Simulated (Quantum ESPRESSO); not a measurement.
# Magnetic starts on CoS2 monolayer

Aim: find out whether CoS2 monolayer keeps magnetic moments.

Program: Quantum ESPRESSO 7.5. Level of theory: PBE with U = 2.62 eV on Co d, ortho-atomic projectors; plane waves, U on orthogonalised atomic orbitals unless named otherwise, collinear spin, no spin–orbit coupling. Results are calculated unless marked as measured.

## (1) Set-up

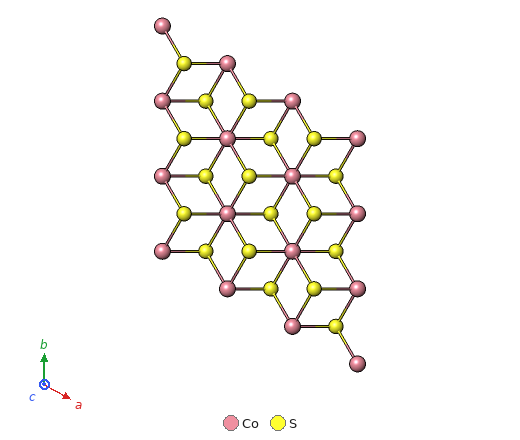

The cell as given, from above (cobalt pink, sulfur yellow). 3×3×1 cells are drawn. Some periodic images of atoms are drawn too.

The cell holds 3 atoms: 1 Co and 2 S. Cell: a = 3.210 Å, b = 3.210 Å, c = 17.539 Å, α = 90.0°, β = 90.0°, γ = 120.0°. It derives from CoS2. one layer cut from the bulk crystal, unrelaxed, 15 A of vacuum. Vacuum lies along c.

The cell comes from a database of computed structures, and need not be the one that the compound takes in experiment.

## (2) A first run with parallel moments

One run in the crystal's own cell, under PBE with U = 2.62 eV on Co d, ortho-atomic projectors, Quantum ESPRESSO with GBRV potentials, shows which elements keep a moment. Transition or f elements with 0.3 μB or more enter the spin model; moments induced on other atoms do not.

Contents of pw.in:

```
&control
  calculation = 'scf'
  prefix = 'pw'
  outdir = './tmp/'
  pseudo_dir = './pseudo/'
  verbosity = 'low'
/
&system
  ibrav = 0
  nat = 3
  ntyp = 2
  ecutwfc = 45
  ecutrho = 360
  nbnd = 25
  occupations = 'smearing'
  smearing = 'fd'
  degauss = 0.00367493
  nspin = 2
  starting_magnetization(1) = 0.1765
/
&electrons
  conv_thr = 7.5e-09
  electron_maxstep = 120
  mixing_beta = 0.3
  mixing_mode = 'plain'
/
ATOMIC_SPECIES
  Co 58.9332 Co.upf
  S 32.0600 S.upf
CELL_PARAMETERS angstrom
  3.20972585 0.00000000 0.00000000
  -1.60486293 2.77970413 0.00000000
  0.00000000 0.00000000 17.53873500
ATOMIC_POSITIONS crystal
  Co 0.00000000 0.00000000 0.50000000
  S 0.33333333 0.66666667 0.57237500
  S 0.66666667 0.33333333 0.42762500
K_POINTS automatic
  9 9 1 0 0 0
HUBBARD {ortho-atomic}
U Co-3d 2.62
```

Command:

```console
> OMP_NUM_THREADS=1 mpirun -n 4 pw.x -nk 4 -in pw.in > pw.out
```

Log:

```text
Program PWSCF v.7.5 starts
[...]
unit-cell volume          =    1055.9938 (a.u.)^3
     number of atoms/cell      =            3
[...]
number of electrons       =        29.00
     number of Kohn-Sham states=           25
     kinetic-energy cutoff     =      45.0000  Ry
     charge density cutoff     =     360.0000  Ry
     scf convergence threshold =      7.5E-09
[...]
Exchange-correlation=  SLA  PW   PBX  PBC
[...]
Hubbard projectors: ortho-atomic
     Hubbard parameters of DFT+U (Dudarev formulation) in eV:
[...]
atomic species   magnetization
[...]
12 Sym. Ops., with inversion, found
[...]
number of k points=    12  Fermi-Dirac smearing, width (Ry)=  0.0037
[...]
Number of occupied Hubbard levels =    7.0000
     Atomic wfc used for Hubbard projectors are orthogonalized
[...]
iteration #  1     ecut=    45.00 Ry     beta= 0.30
[...]
Number of occupied Hubbard levels =    5.0248
[...]
total energy              =    -344.02697345 Ry
     estimated scf accuracy    <       7.59557279 Ry
     total magnetization       =     3.61 Bohr mag/cell
     absolute magnetization    =     3.62 Bohr mag/cell
     iteration #  2     ecut=    45.00 Ry     beta= 0.30
[...]
total energy              =    -345.64033227 Ry
     estimated scf accuracy    <      12.94024170 Ry
     total magnetization       =     0.26 Bohr mag/cell
     absolute magnetization    =     0.29 Bohr mag/cell
     iteration #  3     ecut=    45.00 Ry     beta= 0.30
[...]
total energy              =    -346.50638540 Ry
     estimated scf accuracy    <       0.18985806 Ry
     total magnetization       =     1.46 Bohr mag/cell
     absolute magnetization    =     1.83 Bohr mag/cell
[...]
total energy              =    -346.60309122 Ry
[...]
iteration # 23     ecut=    45.00 Ry     beta= 0.30
[...]
total energy              =    -346.60309124 Ry
     estimated scf accuracy    <       0.00000001 Ry
     total magnetization       =     0.00 Bohr mag/cell
     absolute magnetization    =     0.00 Bohr mag/cell
     iteration # 24     ecut=    45.00 Ry     beta= 0.30
[...]
Magnetic moment per site  (integrated on atomic sphere of radius R)
     atom   1 (R=0.289)  charge= 15.1233  magn= -0.0000
     atom   2 (R=0.289)  charge=  3.5966  magn=  0.0001
     atom   3 (R=0.289)  charge=  3.5966  magn=  0.0001
     End of self-consistent calculation
     =================== HUBBARD OCCUPATIONS ===================
     ------------------------ ATOM    1 ------------------------
     Tr[ns(  1)] (up, down, total) =   3.87702  3.87704  7.75406
     Atomic magnetic moment for atom   1 =  -0.00001
     SPIN  1
     eigenvalues:
       0.533  0.533  0.928  0.928  0.955
     eigenvectors (columns):
       0.000 -0.000 -0.000  0.000 -1.000
      -0.317 -0.764 -0.538 -0.162 -0.000
[...]
occupation matrix ns (before diag.):
[...]
SPIN  2
     eigenvalues:
[...]
eigenvectors (columns):
[...]
occupation matrix ns (before diag.):
[...]
-0.000  0.000 -0.184  0.803  0.000
      -0.000 -0.184 -0.000  0.000  0.803
     Number of occupied Hubbard levels =    7.7541
 ------ SPIN UP ------------
          k = 0.0000 0.0000 0.0000 (  5459 PWs)   bands (ev):
   -95.8297 -59.1455 -59.1455 -59.1217 -16.0693 -14.1739  -6.7429  -4.9425
    -4.9425  -3.3732  -3.3732  -2.5822  -2.4721  -0.8867  -0.8867   1.4729
     1.4729   3.8407   4.1980   4.8670   5.5882   6.5201   7.3874   8.0279
     8.0279
          k = 0.0000 0.1283 0.0000 (  5417 PWs)   bands (ev):
[...]
8.5940
          k = 0.0000 0.2566 0.0000 (  5411 PWs)   bands (ev):
[...]
8.8034
[...]
------ SPIN DOWN ----------
[...]
k = 0.2222 0.5132 0.0000 (  5353 PWs)   bands (ev):
[...]
9.3918
          k = 0.3333 0.5774 0.0000 (  5376 PWs)   bands (ev):
[...]
-6.4298  -4.5569  -4.0209  -4.0209  -3.1674  -2.2962  -2.2962   0.3334
     0.3334   5.7873   7.3067   7.3067   8.5653   9.5511   9.5511   9.7589
    10.6427
     the Fermi energy is    -1.7252 ev
!    total energy              =    -346.60309125 Ry
     estimated scf accuracy    <          2.9E-09 Ry
     smearing contrib. (-TS)   =      -0.00133103 Ry
     internal energy E=F+TS    =    -346.60176021 Ry
     The total energy is F=E-TS. E is the sum of the following terms:
     one-electron contribution =   -1433.36552836 Ry
     hartree contribution      =     718.40270161 Ry
     xc contribution           =     -49.51757428 Ry
     ewald contribution        =     417.74882505 Ry
     Hubbard energy            =       0.12981577 Ry
     total magnetization       =     0.00 Bohr mag/cell
     absolute magnetization    =     0.00 Bohr mag/cell
     convergence has been achieved in  24 iterations
=------------------------------------------------------------------------------=
   JOB DONE.
=------------------------------------------------------------------------------=
```

Wall time 49 s (4 MPI ranks of Arm Neoverse V1, shared host); peak memory 0.91 GiB.

No atom keeps a moment above 0.05 μB.

The run ends non-magnetic; no element reaches 0.3 μB.

## (3) Parallel start

The parallel start is run again with a narrower occupation width, which is kinder to small moments.

pw.in: that of step 2 with these lines changed.

```diff
@@ -16,3 +16,3 @@
   smearing = 'fd'
-  degauss = 0.00367493
+  degauss = 0.00293995
   nspin = 2
```

Log:

```text
[banner, memory and clock lines left out]
Program PWSCF v.7.5 starts
[...]
unit-cell volume          =    1055.9938 (a.u.)^3
     number of atoms/cell      =            3
[...]
number of electrons       =        29.00
     number of Kohn-Sham states=           25
     kinetic-energy cutoff     =      45.0000  Ry
     charge density cutoff     =     360.0000  Ry
     scf convergence threshold =      7.5E-09
[...]
Exchange-correlation=  SLA  PW   PBX  PBC
[...]
Hubbard projectors: ortho-atomic
     Hubbard parameters of DFT+U (Dudarev formulation) in eV:
[...]
atomic species   magnetization
[...]
12 Sym. Ops., with inversion, found
[...]
number of k points=    12  Fermi-Dirac smearing, width (Ry)=  0.0029
[...]
Number of occupied Hubbard levels =    7.0000
     Atomic wfc used for Hubbard projectors are orthogonalized
[...]
iteration #  1     ecut=    45.00 Ry     beta= 0.30
[...]
Number of occupied Hubbard levels =    5.0250
[...]
total energy              =    -344.02861744 Ry
     estimated scf accuracy    <       7.59164858 Ry
     total magnetization       =     3.62 Bohr mag/cell
     absolute magnetization    =     3.63 Bohr mag/cell
     iteration #  2     ecut=    45.00 Ry     beta= 0.30
[...]
total energy              =    -345.63978679 Ry
     estimated scf accuracy    <      12.93568421 Ry
     total magnetization       =     0.26 Bohr mag/cell
     absolute magnetization    =     0.29 Bohr mag/cell
     iteration #  3     ecut=    45.00 Ry     beta= 0.30
[...]
total energy              =    -346.50599711 Ry
     estimated scf accuracy    <       0.18675345 Ry
     total magnetization       =     1.48 Bohr mag/cell
     absolute magnetization    =     1.84 Bohr mag/cell
[...]
total energy              =    -346.60285010 Ry
[...]
iteration # 26     ecut=    45.00 Ry     beta= 0.30
[...]
total energy              =    -346.60285013 Ry
     estimated scf accuracy    <          8.0E-09 Ry
     total magnetization       =     0.00 Bohr mag/cell
     absolute magnetization    =     0.00 Bohr mag/cell
     iteration # 27     ecut=    45.00 Ry     beta= 0.30
[...]
Magnetic moment per site  (integrated on atomic sphere of radius R)
     atom   1 (R=0.289)  charge= 15.1235  magn= -0.0000
     atom   2 (R=0.289)  charge=  3.5965  magn= -0.0000
     atom   3 (R=0.289)  charge=  3.5965  magn= -0.0000
     End of self-consistent calculation
     =================== HUBBARD OCCUPATIONS ===================
     ------------------------ ATOM    1 ------------------------
     Tr[ns(  1)] (up, down, total) =   3.87719  3.87720  7.75439
     Atomic magnetic moment for atom   1 =  -0.00001
     SPIN  1
     eigenvalues:
       0.533  0.533  0.928  0.928  0.955
     eigenvectors (columns):
       0.000 -0.000 -0.000  0.000 -1.000
      -0.317 -0.764 -0.539 -0.162 -0.000
[...]
occupation matrix ns (before diag.):
[...]
SPIN  2
     eigenvalues:
[...]
eigenvectors (columns):
[...]
occupation matrix ns (before diag.):
[...]
-0.000  0.000 -0.184  0.803  0.000
      -0.000 -0.184 -0.000  0.000  0.803
     Number of occupied Hubbard levels =    7.7544
 ------ SPIN UP ------------
          k = 0.0000 0.0000 0.0000 (  5459 PWs)   bands (ev):
   -95.8282 -59.1449 -59.1449 -59.1186 -16.0699 -14.1745  -6.7431  -4.9422
    -4.9422  -3.3722  -3.3722  -2.5816  -2.4723  -0.8875  -0.8875   1.4730
     1.4730   3.8409   4.1981   4.8671   5.5879   6.5201   7.3873   8.0274
     8.0274
          k = 0.0000 0.1283 0.0000 (  5417 PWs)   bands (ev):
[...]
8.5935
          k = 0.0000 0.2566 0.0000 (  5411 PWs)   bands (ev):
[...]
8.8033
[...]
------ SPIN DOWN ----------
[...]
k = 0.2222 0.5132 0.0000 (  5353 PWs)   bands (ev):
[...]
9.3916
          k = 0.3333 0.5774 0.0000 (  5376 PWs)   bands (ev):
[...]
-6.4304  -4.5578  -4.0206  -4.0206  -3.1673  -2.2962  -2.2962   0.3343
     0.3343   5.7869   7.3064   7.3064   8.5649   9.5507   9.5507   9.7583
    10.6424
     the Fermi energy is    -1.7242 ev
!    total energy              =    -346.60285014 Ry
     estimated scf accuracy    <          2.7E-09 Ry
     smearing contrib. (-TS)   =      -0.00086395 Ry
     internal energy E=F+TS    =    -346.60198619 Ry
     The total energy is F=E-TS. E is the sum of the following terms:
     one-electron contribution =   -1433.36706165 Ry
     hartree contribution      =     718.40431221 Ry
     xc contribution           =     -49.51775402 Ry
     ewald contribution        =     417.74882505 Ry
     Hubbard energy            =       0.12969223 Ry
     total magnetization       =    -0.00 Bohr mag/cell
     absolute magnetization    =     0.00 Bohr mag/cell
     convergence has been achieved in  27 iterations
```

The job ended after 56 s (4 MPI ranks; peak memory 0.91 GiB; 3.7 min of CPU time).

No atom keeps a moment above 0.05 μB.

The run ends non-magnetic.

## (4) Compensated q=(0,1/2,0) +− start

Some crystals lose a parallel moment but keep an opposed one, so this pattern is tried.

Contents of pw.in:

```
&control
  calculation = 'scf'
  prefix = 'pw'
  outdir = './tmp/'
  pseudo_dir = './pseudo/'
  verbosity = 'low'
/
&system
  ibrav = 0
  nat = 6
  ntyp = 3
  ecutwfc = 45
  ecutrho = 360
  nbnd = 41
  occupations = 'smearing'
  smearing = 'fd'
  degauss = 0.00293995
  nspin = 2
  starting_magnetization(1) = 0.1765
  starting_magnetization(2) = -0.1765
/
&electrons
  conv_thr = 1.5e-08
  electron_maxstep = 120
  mixing_beta = 0.3
  mixing_mode = 'plain'
/
ATOMIC_SPECIES
  Co1 58.9332 Co.upf
  Co2 58.9332 Co.upf
  S 32.0600 S.upf
CELL_PARAMETERS angstrom
  3.20972585 0.00000000 0.00000000
  -3.20972585 5.55940826 0.00000000
  0.00000000 0.00000000 17.53873500
ATOMIC_POSITIONS crystal
  Co1 0.00000000 0.00000000 0.50000000
  Co2 0.00000000 0.50000000 0.50000000
  S 0.33333333 0.33333333 0.57237500
  S 0.33333333 0.83333333 0.57237500
  S 0.66666667 0.16666667 0.42762500
  S 0.66666667 0.66666667 0.42762500
K_POINTS automatic
  10 5 1 0 0 0
HUBBARD {ortho-atomic}
U Co1-3d 2.62
U Co2-3d 2.62
```

Log:

```text
[banner, memory and clock lines left out]
Program PWSCF v.7.5 starts
[...]
unit-cell volume          =    2111.9877 (a.u.)^3
     number of atoms/cell      =            6
[...]
number of electrons       =        58.00
     number of Kohn-Sham states=           41
     kinetic-energy cutoff     =      45.0000  Ry
     charge density cutoff     =     360.0000  Ry
[...]
The total energy is F=E-TS. E is the sum of the following terms:
     one-electron contribution =   -2866.73939871 Ry
     hartree contribution      =    1436.81377016 Ry
     xc contribution           =     -99.03538420 Ry
     ewald contribution        =     835.49765009 Ry
     Hubbard energy            =       0.25971556 Ry
     total magnetization       =    -0.00 Bohr mag/cell
     absolute magnetization    =     0.00 Bohr mag/cell
     convergence has been achieved in  27 iterations
[key lines of the parts left out:]
!    total energy              =    -693.20539945 Ry
the Fermi energy is    -1.7239 ev
```

Wall time 4.9 min (4 MPI ranks); peak memory 1.9 GiB.

No atom keeps a moment above 0.05 μB.

The run ends non-magnetic.

## (5) Results

| Item | Value |
| --- | --- |
| start “parallel +” | non-magnetic |
| start “compensated q=(0,1/2,0) +−” | non-magnetic |

**Reading.** CoS2 monolayer keeps no moment at this level from any start that finished.

[Logs and program files are shortened in this print: banners, set-up blocks, solver, clock and traceback lines can be left out without a mark of their own.]

[Logs are printed without paths, hosts, clocks, repeated set-up lines and the standing remarks that a program may print on its own settings, such as how far it seeks lower states.]

[Hosts, paths, dates, database ids (printed as entryN), source tags and the programs' standing remarks are cut or masked in the printed files.]

[Where a cell is said to come from a database of computed structures, the database is the Materials Project.]
